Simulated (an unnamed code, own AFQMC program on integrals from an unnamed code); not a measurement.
# BSiH₂ (doublet): AFQMC on the coupled-cluster ladder at scale of all distances = 1.326, cc-pVDZ, part 2 of 2

unnamed code, Gaussian basis, and an in-house AFQMC program on its integrals; all values are calculated; cc-pVDZ, frozen cores. Earlier steps stand in the parts before.

**12. CCSD(T) on ROHF**

The input, in.yaml:

```yaml
crystal:
  periodic: [false, false, false]
  atoms:
    - {symbol: Si, position_ang: [-0.112712, 0.000001, 0.655426]}
    - {symbol: B, position_ang: [0.117315, -0.000002, -1.925161]}
    - {symbol: H, position_ang: [0.941160, -1.600267, 1.193010]}
    - {symbol: H, position_ang: [0.941161, 1.600268, 1.193007]}
basis:
  gaussian: {orbitals: cc-pVDZ}
magnetization: {spin_polarized: false, initial_magnetization: 1}
correlation: {method: ccsd_t, electrons: outside_noble_gas, hamiltonian_folder: ham}
```

The run is started by

```console
> dft run in.yaml --threads 1 --pin off --events-out ev --progress --plain --max-ram 1382MiB
```

Output, cut to the lines that bear on the results:

```text
Functional definition: HF
  name "HF"
  cite "Fock, Z. Phys. 61, 126 (1930) doi:10.1007/BF01340294"
  parent pbe
[...]
406 factors; integrals over basis functions are off by at most 1.3e-3 eV
[...]
mean field -8557.67608850 eV, -314.4887956513 hartree, gradient 3.4e-6 eV, S^2 0.750000; 17 other end points of the search recorded, 0 dependent functions left out
[...]
determinant -8557.67608850 eV, -314.4887956513 hartree, with singles and doubles -8563.22648715 eV, -314.6927690394 hartree
determinant -8557.65085163 eV, -314.4878682133 hartree, with singles and doubles -8563.22141651 eV, -314.6925826968 hartree
determinant -8557.62031592 eV, -314.4867460467 hartree, with singles and doubles -8563.25135644 eV, -314.6936829688 hartree
determinant -8556.96154637 eV, -314.4625367122 hartree, with singles and doubles -8562.37754449 eV, -314.6615709721 hartree
[...]
determinant -8554.25048036 eV, -314.3629068742 hartree, with singles and doubles -8560.36479485 eV, -314.5876037869 hartree
determinant -8557.67608850 eV, -314.4887956513 hartree, with singles and doubles -8563.24620942 eV, -314.6934938193 hartree
determinant -8557.65085163 eV, -314.4878682133 hartree, with singles and doubles -8563.24432880 eV, -314.6934247079 hartree
determinant -8557.62031592 eV, -314.4867460467 hartree, with singles and doubles -8563.25282591 eV, -314.6937369710 hartree
6 core orbitals not correlated: weight in the atoms' cores, before any rotation towards them, 1.000 or more for the frozen orbitals, at most 0.000 for the correlated occupied ones
reference -8557.62031592 eV, -314.4867460467 hartree; 5, 4 occupied and 31, 32 virtual orbitals, 406 factors
second order -4.07675893 eV of doubles, -0.12613523 eV of singles
cycle   1  -5.63251162 eV  change   -1.6e-6 eV  update   2.4e-6
perturbative correction -0.24702399 eV, -0.0090779641 hartree
Total energy: -8563.49985152 eV, -314.7028149948 hartree
```

Run time: 4.2 s. Hardware: 1 thread of Arm Neoverse V2, shared host.

From the report: correlation -5.8795 eV; T1 0.049; largest double amplitude 0.08.

This run also writes the integrals to the folder ham.

**13. CCSDT(Q) on ROHF**

in.yaml: that of step 12 with these lines changed.

```diff
@@ -10,2 +10,2 @@
 magnetization: {spin_polarized: false, initial_magnetization: 1}
-correlation: {method: ccsd_t, electrons: outside_noble_gas, hamiltonian_folder: ham}
+correlation: {method: ccsdt_q, electrons: outside_noble_gas}
```

Launched as before.

Output, cut to the lines that bear on the results:

```text
Functional definition: HF
  name "HF"
  cite "Fock, Z. Phys. 61, 126 (1930) doi:10.1007/BF01340294"
  parent pbe
[...]
785 factors; integrals over basis functions are off by at most 1.8e-7 eV
[...]
mean field -8557.67610235 eV, -314.4887961602 hartree, gradient 3.5e-6 eV, S^2 0.750000; 17 other end points of the search recorded, 0 dependent functions left out
[...]
determinant -8557.67610235 eV, -314.4887961602 hartree, with singles and doubles -8563.22651875 eV, -314.6927702005 hartree
determinant -8557.65085956 eV, -314.4878685046 hartree, with singles and doubles -8563.22144474 eV, -314.6925837341 hartree
determinant -8557.62032644 eV, -314.4867464333 hartree, with singles and doubles -8563.25138568 eV, -314.6936840434 hartree
determinant -8556.96156979 eV, -314.4625375730 hartree, with singles and doubles -8562.37759081 eV, -314.6615726742 hartree
[...]
determinant -8557.67610235 eV, -314.4887961602 hartree, with singles and doubles -8563.24623962 eV, -314.6934949294 hartree
determinant -8557.65085956 eV, -314.4878685046 hartree, with singles and doubles -8563.24435796 eV, -314.6934257797 hartree
determinant -8557.62032644 eV, -314.4867464333 hartree, with singles and doubles -8563.25285510 eV, -314.6937380438 hartree
[...]
6 core orbitals not correlated: weight in the atoms' cores, before any rotation towards them, 1.000 or more for the frozen orbitals, at most 0.000 for the correlated occupied ones
reference -8557.62032644 eV, -314.4867464333 hartree; 5, 4 occupied and 31, 32 virtual orbitals, 785 factors
second order -4.07683003 eV of doubles, -0.12613466 eV of singles
cycle   1  -5.04572841 eV  change   -8.4e-1 eV  update   1.2e-1
[...]
cycle  30  -5.95448928 eV  change    2.3e-7 eV  update   4.2e-7
perturbative correction -0.01939610 eV, -0.0007127937 hartree
Total energy: -8563.59421182 eV, -314.7062826718 hartree
```

Run time: 20 s. Hardware: 1 thread of Arm Neoverse V2, shared host; peak memory 0.29 GiB.

From the report: correlation -5.9739 eV; T1 0.054; largest double amplitude 0.10.

**14. Phaseless AFQMC, CISD trial on ROHF**

It reads the integrals that the CCSD(T) run on this determinant wrote.

The run is started by

```console
> afqmc ham --method phaseless --trial cisd --walkers 60 --populations 1 --least-time 40 --time-step 0.005 --steps-per-block 50 --equilibration-blocks 40 --max-blocks 300 --target-error 0.00072 --factor-cut 1e-05 --start spin_pure --seed 7844 --release-times 0.24,0.51,0.99,1.62,2.4 --release-step 0.03 --release-every 4 --taylor-order 6
```

Output:

```text
orbitals 36  electrons 5 4  factors 255 of 406
reference energy -314.48674605 Eh
CCSD correlation -0.20699039 Eh in 21 cycles, weight of the determinant in the CISD state 0.7928
energy of the start -314.693737 Eh
 block  time / (1/Eh)  mean weight  energy / Eh
     1     0.250  1.0004  -314.690156
     2     0.500  0.9994  -314.690162
     3     0.750  0.9995  -314.692348
     4     1.000  1.0010  -314.692792
     5     1.250  0.9994  -314.692251
     6     1.500  0.9989  -314.695481
     7     1.750  1.0014  -314.695321
     8     2.000  1.0005  -314.698121
     9     2.250  1.0018  -314.699403
    10     2.500  0.9992  -314.700646
    11     2.750  1.0001  -314.698949
    16     4.000  0.9992  -314.702160
    21     5.250  1.0007  -314.702264
    26     6.500  1.0019  -314.717769
    31     7.750  0.9988  -314.703664
    36     9.000  1.0003  -314.702258
    41    10.250  1.0014  -314.701430
    46    11.500  1.0006  -314.703920
    51    12.750  1.0013  -314.703068
    56    14.000  1.0005  -314.704999
    61    15.250  1.0003  -314.715501
    66    16.500  1.0003  -314.706276
    71    17.750  0.9984  -314.702787
    76    19.000  0.9994  -314.696319
    81    20.250  1.0001  -314.706416
    86    21.500  1.0013  -314.704244
    91    22.750  0.9992  -314.708775
    96    24.000  1.0013  -314.698822
   101    25.250  0.9996  -314.700367
   106    26.500  1.0012  -314.706384
   111    27.750  0.9993  -314.703088
   116    29.000  1.0006  -314.697220
   121    30.250  1.0019  -314.697252
   126    31.500  0.9989  -314.703325
   131    32.750  1.0004  -314.705799
   136    34.000  1.0021  -314.705834
   141    35.250  1.0006  -314.707285
   146    36.500  1.0016  -314.704537
   151    37.750  1.0011  -314.710701
   156    39.000  1.0003  -314.702292
   161    40.250  1.0001  -314.704005
   166    41.500  1.0004  -314.720791
   171    42.750  1.0003  -314.710821
   176    44.000  1.0000  -314.706778
   181    45.250  0.9990  -314.709312
   186    46.500  0.9987  -314.693156
   191    47.750  1.0016  -314.697664
   196    49.000  1.0000  -314.708441
   201    50.250  0.9985  -314.705821
   206    51.500  1.0011  -314.710859
blocks merged  error / Eh  count
     1  0.000424  170
     2  0.000523  85
     4  0.000614  42
     8  0.000713  21
    16  0.000773  10
released: time / (1/Eh)  energy / Eh  error  mean overlap
  0.24  -314.705785  0.001153  0.9898
  0.51  -314.706972  0.000911  0.9741
  0.99  -314.706470  0.000966  0.9836
  1.62  -314.706299  0.001009  0.9767
  2.40  -314.704993  0.001517  0.9838
energy -314.705321 +/- 0.000713 Eh
```

Energy -8563.5681 ± 0.0194 eV. Caveats: constraint bias not in the error.

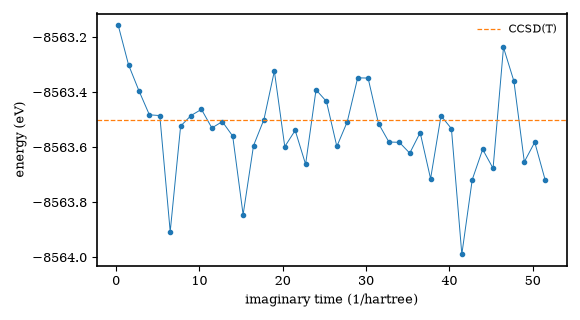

Block energies along the walk.

**15. Phaseless AFQMC, single-determinant trial on ROHF**

It reads the integrals that the CCSD(T) run on this determinant wrote.

The run is started by

```console
> afqmc ham --method phaseless --trial hf --walkers 120 --populations 1 --least-time 40 --time-step 0.005 --steps-per-block 20 --equilibration-blocks 160 --max-blocks 600 --target-error 0.00216 --factor-cut 1e-05 --start spin_pure --seed 1074 --taylor-order 6
```

Output:

```text
orbitals 36  electrons 5 4  factors 255 of 406
reference energy -314.48674605 Eh
CCSD correlation -0.20699039 Eh in 21 cycles, weight of the determinant in the CISD state 0.7928
energy of the start -314.486746 Eh
 block  time / (1/Eh)  mean weight  energy / Eh
     1     0.100  1.0007  -314.511517
     2     0.200  1.0009  -314.531420
     3     0.300  0.9998  -314.547779
     4     0.400  1.0023  -314.565316
     5     0.500  1.0019  -314.582073
     6     0.600  1.0014  -314.590539
     7     0.700  0.9996  -314.605520
     8     0.800  1.0003  -314.614470
     9     0.900  1.0001  -314.627565
    10     1.000  1.0008  -314.633055
    19     1.900  1.0002  -314.665646
    37     3.700  0.9984  -314.674526
    55     5.500  0.9994  -314.678427
    73     7.300  0.9984  -314.695905
    91     9.100  0.9998  -314.722654
   109    10.900  0.9987  -314.666395
   127    12.700  1.0003  -314.704505
   145    14.500  1.0000  -314.697725
   163    16.300  0.9966  -314.706704
   181    18.100  1.0006  -314.695939
   199    19.900  0.9984  -314.671922
   217    21.700  1.0003  -314.699645
   235    23.500  0.9987  -314.679261
   253    25.300  0.9993  -314.705386
   271    27.100  1.0013  -314.737930
   289    28.900  1.0005  -314.668814
   307    30.700  0.9988  -314.680730
   325    32.500  1.0011  -314.679986
   343    34.300  1.0008  -314.700100
   361    36.100  1.0016  -314.725859
   379    37.900  1.0009  -314.695351
   397    39.700  0.9997  -314.689972
   415    41.500  1.0003  -314.706183
   433    43.300  0.9990  -314.716517
   451    45.100  1.0023  -314.699682
   469    46.900  0.9999  -314.694064
   487    48.700  0.9993  -314.704194
   505    50.500  0.9980  -314.668861
   523    52.300  0.9985  -314.689034
   541    54.100  0.9976  -314.711500
   559    55.900  0.9993  -314.692313
   577    57.700  1.0019  -314.690387
   595    59.500  0.9998  -314.733334
   613    61.300  1.0003  -314.711486
   631    63.100  1.0002  -314.684020
   649    64.900  1.0002  -314.696610
   667    66.700  1.0003  -314.683135
   685    68.500  0.9988  -314.712883
   703    70.300  0.9995  -314.713487
   721    72.100  1.0001  -314.687118
blocks merged  error / Eh  count
     1  0.000801  570
     2  0.001036  285
     4  0.001355  142
     8  0.001688  71
    16  0.002046  35
    32  0.002134  17
    64  0.002216  8
energy -314.699838 +/- 0.002134 Eh
```

Hardware: 1 thread of Arm Neoverse V2, shared host.

Energy -8563.4188 ± 0.0581 eV. Caveats: constraint bias not in the error.

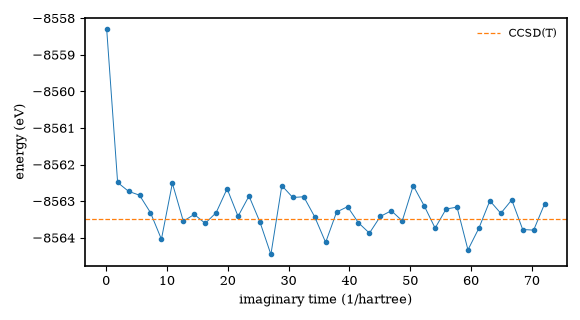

Block energies along the walk.

**16. All levels side by side**

On the UHF determinant, counted from CCSDT(Q) (a yardstick, not exact):

| level | energy (eV) | from CCSDT(Q) (kJ/mol) | statistical error (kJ/mol) |
| --- | --- | --- | --- |
| HF | -8558.0769 | +532.6 |  |
| MP2 | -8561.6717 | +185.7 |  |
| CCSD | -8563.2609 | +32.4 |  |
| CCSD(T) | -8563.4861 | +10.7 |  |
| CCSDT(Q) | -8563.5967 | 0.0 |  |
| Phaseless AFQMC, CISD trial, step 0.005, 60 walkers | -8563.5683 | +2.7 | 1.9 |
| Phaseless AFQMC, single-determinant trial, step 0.005, 120 walkers | -8563.4816 | +11.1 | 5.5 |

On the ROHF determinant, counted from CCSDT(Q) (a yardstick, not exact):

| level | energy (eV) | from CCSDT(Q) (kJ/mol) | statistical error (kJ/mol) |
| --- | --- | --- | --- |
| HF | -8557.6203 | +576.4 |  |
| MP2 | -8561.8232 | +170.9 |  |
| CCSD | -8563.2528 | +32.9 |  |
| CCSD(T) | -8563.4999 | +9.1 |  |
| CCSDT(Q) | -8563.5942 | 0.0 |  |
| Phaseless AFQMC, CISD trial, step 0.005, 60 walkers | -8563.5681 | +2.5 | 1.9 |
| Phaseless AFQMC, single-determinant trial, step 0.005, 120 walkers | -8563.4188 | +16.9 | 5.6 |

The functionals' totals stand on their own zeros and serve differences with other points: PBE -8573.308 eV; r2SCAN -8577.095 eV; PBE0 -8573.924 eV; B3LYP -8579.171 eV; wB97M-V -8577.111 eV; B2PLYP -8573.884 eV.

**17. Results**

What follows sums up all 2 parts.

```
                                                       quantity               value
                                   CCSD(T) on UHF from CCSDT(Q)        +10.7 kJ/mol
               Phaseless AFQMC, CISD trial on UHF from CCSDT(Q)   +2.7 ± 1.9 kJ/mol
 Phaseless AFQMC, single-determinant trial on UHF from CCSDT(Q)  +11.1 ± 5.5 kJ/mol
                                  CCSD(T) on ROHF from CCSDT(Q)         +9.1 kJ/mol
              Phaseless AFQMC, CISD trial on ROHF from CCSDT(Q)   +2.5 ± 1.9 kJ/mol
Phaseless AFQMC, single-determinant trial on ROHF from CCSDT(Q)  +16.9 ± 5.6 kJ/mol
```

On UHF the phaseless walk with the CISD trial lies +2.7 kJ/mol from CCSDT(Q), within three error bars. On ROHF the phaseless walk with the CISD trial lies +2.5 kJ/mol from CCSDT(Q), within three error bars. Error bars are statistical and leave out the constraint, the time step and what remains of the start.
